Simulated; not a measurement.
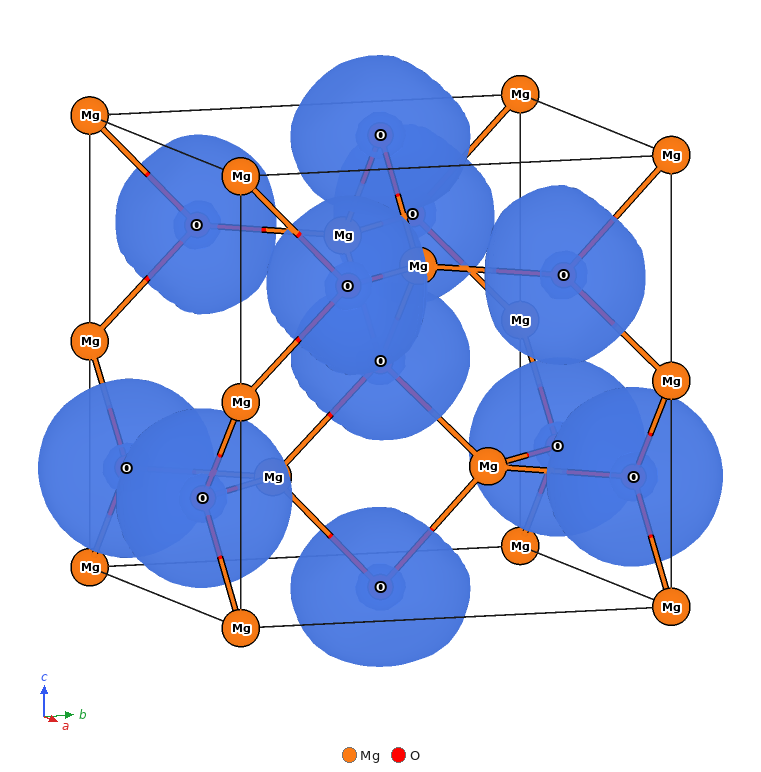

Figure 1: MgO. Isosurface of the ELF at 0.6 (blue), seen slightly off an axis. Only the valence region is drawn (cores and ρ < 0.01 e/Å³ removed). Sticks mark near contacts.

Space group P-4m2; a point of a scan over the structure, not its minimum; a structure from a database of computed crystals, not necessarily the ambient phase; not relaxed (largest force 0.3 eV/Å); PAW files of the earlier set (soft_1).

The calculation used DFT PBE, scalar-relativistic, plane waves, PAW.

In a PAW calculation such maps are meaningful between the atoms, not at the nuclei.

Question: Identify the bonds, lone pairs and shells in this picture.

Answer: The ELF exceeds this value in six regions wrapped around O (the valence shell of each), counted in one cell of 12 atoms. Any copies at cell faces, edges or corners count once. Along the contacts the grid gives the following. Mg–O (1.97 Å): the ELF peaks at about 0.85 in the valence shell of O, 0.6 Å from its nucleus, and is about 0.35 at the midpoint: an ionic contact with no shared pair. Mg–O (2.01 Å): the ELF peaks at about 0.85 in the valence shell of O, 0.6 Å from its nucleus, and is about 0.40 at the midpoint; an ionic contact with no shared pair.

Question: Does the calculation make it a metal, or give it a gap?

Answer: It is gapped, with a Kohn–Sham gap of 2.9 eV on the k-point mesh (the band edges may lie off the mesh, which would make the gap smaller).

Timing: the PBE single point behind this (12 atoms in its input) took 9.2 s (wall time) on 4 threads of Arm Neoverse V1, with a peak memory of 0.67 GiB. Command: `dft run input.yaml --threads 4 --pin off --max-ram 8192MiB --backend cpu --events-out ev --progress --plain --runs-dir out`. The host was shared with other jobs. The program was a development build.
